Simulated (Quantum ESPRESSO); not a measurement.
# E(M) of RbMnF3

Aim: the energy of RbMnF3 as a function of the total spin moment of its primitive cell.

Main program and level: Quantum ESPRESSO 7.5; PBE; plane waves with GBRV 1.5 PBE potentials, no spin-orbit coupling.

### Step 1. Set-up

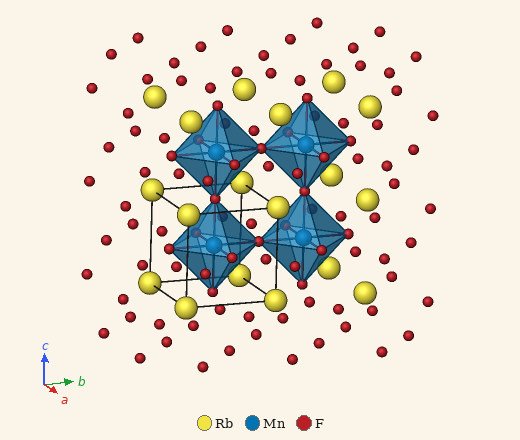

The cell as given, slightly off an axis (rubidium yellow, manganese blue, fluorine red). 1×2×2 cells are drawn. Some periodic images of atoms are drawn too.

The cell comes from Materials Project 2023-11-01, a database of computed structures, and need not be the stable phase.

### Step 2. The free run

ASE passes magmoms on as starting_magnetization. pw.x reads values of 1 or more as Bohr magnetons; where all are smaller, it reads them as fractions of the valence charge.

The input, pw.py:

```python
from ase import Atoms
from ase.calculators.espresso import Espresso, EspressoProfile

atoms = Atoms(['Rb', 'Mn', 'F', 'F', 'F'],
    cell=[[4.23247214, 0.0, 0.0],
         [0.0, 4.23247214, 0.0],
         [0.0, 0.0, 4.23247214]],
    scaled_positions=[[0.0, 0.0, 0.0],
         [0.5, 0.5, 0.5],
         [0.5, 0.0, 0.5],
         [0.5, 0.5, 0.0],
         [0.0, 0.5, 0.5]],
    pbc=True,
    magmoms=[0.0, 4.5, 0.0, 0.0, 0.0])
input_data = {
    'control': {'calculation': 'scf', 'prefix': 'pwscf', 'outdir': './tmp', 'disk_io': 'nowf', 'tprnfor': True, 'tstress': True},
    'system': {'ecutwfc': 40.0, 'ecutrho': 280.0, 'nbnd': 34, 'occupations': 'smearing', 'smearing': 'fd', 'degauss': 0.00183747, 'nspin': 2},
    'electrons': {'conv_thr': 1e-08, 'electron_maxstep': 150, 'mixing_beta': 0.1},
}
atoms.calc = Espresso(
    profile=EspressoProfile(command='mpirun -n 2 pw.x -nk 2', pseudo_dir='pseudo'),
    pseudopotentials={'Mn': 'mn_pbe_v1.5.uspp.F.UPF', 'F': 'f_pbe_v1.4.uspp.F.UPF', 'Rb': 'rb_pbe_v1.uspp.F.UPF'},
    input_data=input_data,
    kpts=(6, 6, 6),
    koffset=(0, 0, 0))
atoms.get_potential_energy()
energy = atoms.calc.results['free_energy']
print(f'free energy: {energy:.6f} eV')
print('site moments (muB):', atoms.get_magnetic_moments().round(3))
```

The input, espresso.pwi:

```
&CONTROL
   calculation      = 'scf'
   tstress          = .true.
   tprnfor          = .true.
   outdir           = './tmp'
   prefix           = 'pwscf'
   disk_io          = 'nowf'
   pseudo_dir       = 'pseudo'
/
&SYSTEM
   nbnd             = 34
   ecutwfc          = 40.0
   ecutrho          = 280.0
   occupations      = 'smearing'
   degauss          = 0.00183747
   smearing         = 'fd'
   nspin            = 2
   starting_magnetization(1) = 0.0
   starting_magnetization(2) = 4.5
   starting_magnetization(3) = 0.0
   ntyp             = 3
   nat              = 5
   ibrav            = 0
/
&ELECTRONS
   electron_maxstep = 150
   conv_thr         = 1e-08
   mixing_beta      = 0.1
/
&IONS
/
&CELL
/
&FCP
/
&RISM
/
ATOMIC_SPECIES
Rb  85.4678 rb_pbe_v1.uspp.F.UPF
Mn  54.938044 mn_pbe_v1.5.uspp.F.UPF
F  18.998403163 f_pbe_v1.4.uspp.F.UPF

K_POINTS automatic
6 6 6  0 0 0

CELL_PARAMETERS angstrom
4.23247214000000 0.00000000000000 0.00000000000000
0.00000000000000 4.23247214000000 0.00000000000000
0.00000000000000 0.00000000000000 4.23247214000000

ATOMIC_POSITIONS angstrom
Rb  0.0000000000 0.0000000000 0.0000000000  
Mn  2.1162360700 2.1162360700 2.1162360700  
F  2.1162360700 0.0000000000 2.1162360700  
F  2.1162360700 2.1162360700 0.0000000000  
F  0.0000000000 2.1162360700 2.1162360700
```

Started as:

```sh
$ OMP_NUM_THREADS=1 python3 pw.py > pw.log
```

Output:

```text
free energy: -5587.615819 eV
site moments (muB): [1.00e-03 4.19e+00 7.60e-02 7.60e-02 7.60e-02]

--- espresso.pwo ---
Program PWSCF v.7.5 starts

Warning: card &CELL ignored
Warning: card &FCP ignored
Warning: card &RISM ignored

     Message from routine setup:
     using ibrav=0 with symmetry is DISCOURAGED, use correct ibrav instead

     K-points division:     npool     =       2
     Subspace diagonalization in iterative solution of the eigenvalue problem:

     G-vector sticks info
     --------------------
     sticks:   dense  smooth     PW     G-vecs:    dense   smooth      PW
     Sum        1433     805    241                40483    17461    2945

     Using Slab Decomposition

     bravais-lattice index     =            0
     lattice parameter (alat)  =       7.9982  a.u.
     unit-cell volume          =     511.6570 (a.u.)^3
     number of atoms/cell      =            5
     number of atomic types    =            3
     number of electrons       =        45.00
     number of Kohn-Sham states=           34
     kinetic-energy cutoff     =      40.0000  Ry
     charge density cutoff     =     280.0000  Ry
     scf convergence threshold =      1.0E-08
     mixing beta               =       0.1000
     number of iterations used =            8  plain     mixing
     Exchange-correlation=  SLA  PW   PBX  PBC
                           (   1   4   3   4   0   0   0)

     celldm(1)=   7.998213  celldm(2)=   0.000000  celldm(3)=   0.000000
     celldm(4)=   0.000000  celldm(5)=   0.000000  celldm(6)=   0.000000

     crystal axes: (cart. coord. in units of alat)
               a(1) = (   1.000000   0.000000   0.000000 )
               a(2) = (   0.000000   1.000000   0.000000 )
               a(3) = (   0.000000   0.000000   1.000000 )

     reciprocal axes: (cart. coord. in units 2 pi/alat)
               b(1) = (  1.000000  0.000000  0.000000 )
               b(2) = (  0.000000  1.000000  0.000000 )
               b(3) = (  0.000000  0.000000  1.000000 )

     PseudoPot. # 1 for Rb read from file:
     rb_pbe_v1.uspp.F.UPF
     Pseudo is Ultrasoft + core correction, Zval =  9.0
     Generated by new atomic code, or converted to UPF format
     Using radial grid of  881 points,  6 beta functions with:
                l(1) =   0
                l(2) =   0
                l(3) =   1
                l(4) =   1
                l(5) =   2
                l(6) =   2
     Q(r) pseudized with  8 coefficients,  rinner =    1.900   1.900   1.900
                                                       1.900   1.900

     PseudoPot. # 2 for Mn read from file:
     mn_pbe_v1.5.uspp.F.UPF
     Pseudo is Ultrasoft + core correction, Zval = 15.0
     Generated by new atomic code, or converted to UPF format
     Using radial grid of  859 points,  6 beta functions with:
                l(1) =   0
                l(2) =   0
                l(3) =   1
                l(4) =   1
                l(5) =   2
                l(6) =   2
     Q(r) pseudized with  8 coefficients,  rinner =    0.950   0.950   0.950
                                                       0.950   0.950

     PseudoPot. # 3 for F  read from file:
     f_pbe_v1.4.uspp.F.UPF
     Pseudo is Ultrasoft, Zval =  7.0
     Generated by new atomic code, or converted to UPF format
     Using radial grid of  799 points,  4 beta functions with:
                l(1) =   0
                l(2) =   0
                l(3) =   1
                l(4) =   1
     Q(r) pseudized with  8 coefficients,  rinner =    0.950   0.950   0.950

     atomic species   valence    mass     pseudopotential
     Rb                9.00    85.46780     Rb( 1.00)
     Mn               15.00    54.93804     Mn( 1.00)
     F                 7.00    18.99840     F ( 1.00)

     Starting magnetic structure
     atomic species   magnetization
     Rb              0.000
     Mn              0.300
     F               0.000

     48 Sym. Ops., with inversion, found

   Cartesian axes

     site n.     atom                  positions (alat units)
         1        Rb     tau(   1) = (   0.0000000   0.0000000   0.0000000  )
         2        Mn     tau(   2) = (   0.5000000   0.5000000   0.5000000  )
         3        F      tau(   3) = (   0.5000000   0.0000000   0.5000000  )
         4        F      tau(   4) = (   0.5000000   0.5000000   0.0000000  )
         5        F      tau(   5) = (   0.0000000   0.5000000   0.5000000  )

     number of k points=    20  Fermi-Dirac smearing, width (Ry)=  0.0018
                       cart. coord. in units 2pi/alat
        k(    1) = (   0.0000000   0.0000000   0.0000000), wk =   0.0046296
        k(    2) = (   0.0000000   0.0000000   0.1666667), wk =   0.0277778
        k(    3) = (   0.0000000   0.0000000   0.3333333), wk =   0.0277778
        k(    4) = (   0.0000000   0.0000000  -0.5000000), wk =   0.0138889
        k(    5) = (   0.0000000   0.1666667   0.1666667), wk =   0.0555556
        [... 15 further k-points ...]

     Dense  grid:    40483 G-vectors     FFT dimensions: (  45,  45,  45)

     Smooth grid:    17461 G-vectors     FFT dimensions: (  36,  36,  36)

     Check: negative core charge=   -0.000023
     Generating pointlists ...
     new r_m :   0.2917 (alat units)  2.3329 (a.u.) for type    1
     new r_m :   0.2063 (alat units)  1.6496 (a.u.) for type    2
     new r_m :   0.2063 (alat units)  1.6496 (a.u.) for type    3

     Initial potential from superposition of free atoms

     starting charge      43.9944, renormalised to      45.0000

     negative rho (up, down):  3.710E-02 3.712E-02
     Starting wfcs are   35 randomized atomic wfcs

     Self-consistent Calculation

     iteration #  1     ecut=    40.00 Ry     beta= 0.10
     Davidson diagonalization with overlap
     ethr =  1.00E-02,  avg # of iterations =  4.0

     Threshold (ethr) on eigenvalues was too large:
     Diagonalizing with lowered threshold

     Davidson diagonalization with overlap
     ethr =  9.15E-04,  avg # of iterations =  1.2

     negative rho (up, down):  3.695E-02 3.696E-02

     total energy              =    -410.71422957 Ry
     estimated scf accuracy    <       0.41904928 Ry

     total magnetization       =     4.99 Bohr mag/cell
     absolute magnetization    =     4.99 Bohr mag/cell

     iteration #  2     ecut=    40.00 Ry     beta= 0.10
     Davidson diagonalization with overlap
     ethr =  9.31E-04,  avg # of iterations =  1.5

     negative rho (up, down):  3.659E-02 3.660E-02

     total energy              =    -410.64396201 Ry
     estimated scf accuracy    <       0.21291457 Ry

     total magnetization       =     5.00 Bohr mag/cell
     absolute magnetization    =     5.00 Bohr mag/cell

     iteration #  3     ecut=    40.00 Ry     beta= 0.10
     Davidson diagonalization with overlap
     ethr =  4.73E-04,  avg # of iterations =  2.2

     negative rho (up, down):  3.647E-02 3.647E-02

     total energy              =    -410.67699328 Ry
     estimated scf accuracy    <       0.02946176 Ry

     total magnetization       =     5.00 Bohr mag/cell
     absolute magnetization    =     5.00 Bohr mag/cell

     [... further iterations left out ...]

     iteration # 11     ecut=    40.00 Ry     beta= 0.10
     Davidson diagonalization with overlap
     ethr =  4.11E-08,  avg # of iterations =  2.3

     negative rho (up, down):  3.657E-02 3.656E-02

     total energy              =    -410.68222044 Ry
     estimated scf accuracy    <       0.00000018 Ry

     total magnetization       =     5.00 Bohr mag/cell
     absolute magnetization    =     5.01 Bohr mag/cell

     iteration # 12     ecut=    40.00 Ry     beta= 0.10
     Davidson diagonalization with overlap
     ethr =  4.11E-10,  avg # of iterations =  2.2

     negative rho (up, down):  3.657E-02 3.656E-02

     total energy              =    -410.68222105 Ry
     estimated scf accuracy    <       0.00000019 Ry

     total magnetization       =     5.00 Bohr mag/cell
     absolute magnetization    =     5.01 Bohr mag/cell

     iteration # 13     ecut=    40.00 Ry     beta= 0.10
     Davidson diagonalization with overlap
     ethr =  4.11E-10,  avg # of iterations =  2.0

     negative rho (up, down):  3.657E-02 3.656E-02

     total energy              =    -410.68222158 Ry
     estimated scf accuracy    <       0.00000004 Ry

     total magnetization       =     5.00 Bohr mag/cell
     absolute magnetization    =     5.01 Bohr mag/cell

     iteration # 14     ecut=    40.00 Ry     beta= 0.10
     Davidson diagonalization with overlap
     ethr =  7.87E-11,  avg # of iterations =  2.3

     negative rho (up, down):  3.657E-02 3.656E-02

     Magnetic moment per site  (integrated on atomic sphere of radius R)
     atom   1 (R=0.292)  charge=  7.3514  magn=  0.0009
     atom   2 (R=0.206)  charge= 12.3844  magn=  4.1896
     atom   3 (R=0.206)  charge=  6.7168  magn=  0.0765
     atom   4 (R=0.206)  charge=  6.7168  magn=  0.0765
     atom   5 (R=0.206)  charge=  6.7168  magn=  0.0765

     End of self-consistent calculation

     [... lines left out ...]
     the Fermi energy is     8.6670 ev

!    total energy              =    -410.68222378 Ry
     estimated scf accuracy    <          2.3E-09 Ry
     smearing contrib. (-TS)   =      -0.00000000 Ry
     internal energy E=F+TS    =    -410.68222378 Ry

     The total energy is F=E-TS. E is the sum of the following terms:
     one-electron contribution =    -240.20280884 Ry
     hartree contribution      =     142.02278035 Ry
     xc contribution           =     -68.23385074 Ry
     ewald contribution        =    -244.26834454 Ry

     total magnetization       =     5.00 Bohr mag/cell
     absolute magnetization    =     5.01 Bohr mag/cell

     convergence has been achieved in  14 iterations

     negative rho (up, down):  3.657E-02 3.656E-02

     Forces acting on atoms (cartesian axes, Ry/au):

     atom    1 type  1   force =     0.00000000    0.00000000    0.00000000
     atom    2 type  2   force =     0.00000000    0.00000000    0.00000000
     atom    3 type  3   force =     0.00000000    0.00000000    0.00000000
     atom    4 type  3   force =     0.00000000    0.00000000    0.00000000
     atom    5 type  3   force =     0.00000000    0.00000000    0.00000000

     Total force =     0.000000     Total SCF correction =     0.000000

     Computing stress (Cartesian axis) and pressure

     negative rho (up, down):  3.657E-02 3.656E-02
          total   stress  (Ry/bohr**3)                   (kbar)     P=       29.49
   0.00020045   0.00000000   0.00000000           29.49        0.00        0.00
   0.00000000   0.00020045   0.00000000            0.00       29.49        0.00
   0.00000000   0.00000000   0.00020045            0.00        0.00       29.49

=------------------------------------------------------------------------------=
   JOB DONE.
=------------------------------------------------------------------------------=
```

Elapsed: 40 s, on 2 MPI ranks of Arm Neoverse V2, shared host; peak memory 0.37 GiB; 80 s of CPU time.

Spin moment in the atom's sphere by atom:

| atom | spin moment in the atom's sphere (μB) |
| --- | --- |
| Rb1 | 0.00 |
| Mn2 | 4.19 |
| F3 | 0.08 |
| F4 | 0.08 |
| F5 | 0.08 |

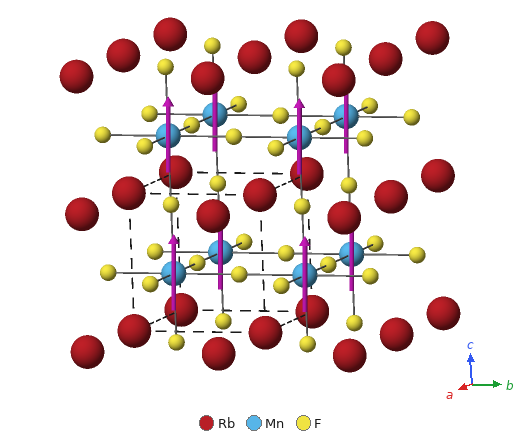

Spin moment in the atom's sphere as arrows, the longest 4.19 μB. Up and down stand for the sign. Arrows give size and sign along the axis of quantisation, drawn up and down the page. 2×2×2 cells are drawn. Some periodic images of atoms are drawn too.

Read from the output:

- smearing term TS: 3.05e-15 eV
- pressure: 2.949 GPa
- magnetization: 5 μB
- absolute magnetization: 5.007 μB
- final state: ferromagnetic

### Step 3. Moment fixed at 0 μB

The two spin channels are filled to separate Fermi energies, so that the total moment meets the target. Half of the up one less the down one is the slope dE/dM.

pw.py, as its differences from that of step 2:

```diff
@@ -13,6 +13,6 @@
     pbc=True,
-    magmoms=[0.0, 4.5, 0.0, 0.0, 0.0])
+    magmoms=[0.0, 0.225, 0.0, 0.0, 0.0])
 input_data = {
     'control': {'calculation': 'scf', 'prefix': 'pwscf', 'outdir': './tmp', 'disk_io': 'nowf', 'tprnfor': True, 'tstress': True},
-    'system': {'ecutwfc': 40.0, 'ecutrho': 280.0, 'nbnd': 34, 'occupations': 'smearing', 'smearing': 'fd', 'degauss': 0.00183747, 'nspin': 2},
+    'system': {'ecutwfc': 40.0, 'ecutrho': 280.0, 'nbnd': 35, 'occupations': 'smearing', 'smearing': 'fd', 'degauss': 0.00183747, 'nspin': 2, 'tot_magnetization': 0.0},
     'electrons': {'conv_thr': 1e-08, 'electron_maxstep': 150, 'mixing_beta': 0.1},
```

Started as:

```sh
$ OMP_NUM_THREADS=1 python3 pw.py > pw.log
```

Output:

```text
     [... lines left out ...]
free energy: -5584.578333 eV
site moments (muB): [ 0. -0. -0. -0. -0.]
--- espresso.pwo ---
Program PWSCF v.7.5 starts
     [... lines left out ...]
     number of atoms/cell      =            5
     [... lines left out ...]
     number of electrons       =        45.00 (up:  22.50, down:  22.50)
     number of Kohn-Sham states=           35
     kinetic-energy cutoff     =      40.0000  Ry
     charge density cutoff     =     280.0000  Ry
     scf convergence threshold =      1.0E-08
     [... lines left out ...]
     48 Sym. Ops., with inversion, found
     [... lines left out ...]
     number of k points=    20  Fermi-Dirac smearing, width (Ry)=  0.0018
     [... lines left out ...]
     iteration # 16     ecut=    40.00 Ry     beta= 0.10
     [... lines left out ...]
     Magnetic moment per site  (integrated on atomic sphere of radius R)
     atom   1 (R=0.292)  charge=  7.3491  magn=  0.0000
     atom   2 (R=0.206)  charge= 12.3744  magn= -0.0000
     atom   3 (R=0.206)  charge=  6.6842  magn= -0.0000
     atom   4 (R=0.206)  charge=  6.6842  magn= -0.0000
     atom   5 (R=0.206)  charge=  6.6842  magn= -0.0000
     [... lines left out ...]
     the spin up/dw Fermi energies are     7.5139    7.5140 ev
!    total energy              =    -410.45897266 Ry
     estimated scf accuracy    <          4.1E-09 Ry
     smearing contrib. (-TS)   =      -0.00132930 Ry
     [... lines left out ...]
     total magnetization       =     0.00 Bohr mag/cell
     absolute magnetization    =     0.00 Bohr mag/cell
     convergence has been achieved in  16 iterations
     [... lines left out ...]
     Total force =     0.000000     Total SCF correction =     0.000000
     [... lines left out ...]
          total   stress  (Ry/bohr**3)                   (kbar)     P=      -69.98
     [... lines left out ...]
```

Elapsed: 42 s, on 2 MPI ranks; peak memory 0.42 GiB; 84 s of CPU time.

This step gave:

| Item | Value |
| --- | --- |
| magnetization | 0 μB |
| absolute magnetization | 0 μB |
| half the difference of the two Fermi energies | 0 meV |
| largest moment | 0 μB |

(Part 1 of 2 ends here.)

[Logs and program files are shortened in this print: banners, set-up blocks, solver, clock and traceback lines can be left out without a mark of their own.]

[Logs are printed without paths, hosts, clocks, repeated set-up lines and the standing remarks that a program may print on its own settings, such as how far it seeks lower states.]

[Hosts, paths, dates, database ids (printed as entryN), source tags and the programs' standing remarks are cut or masked in the printed files.]

[Where a cell is said to come from a database of computed structures, the database is the Materials Project.]
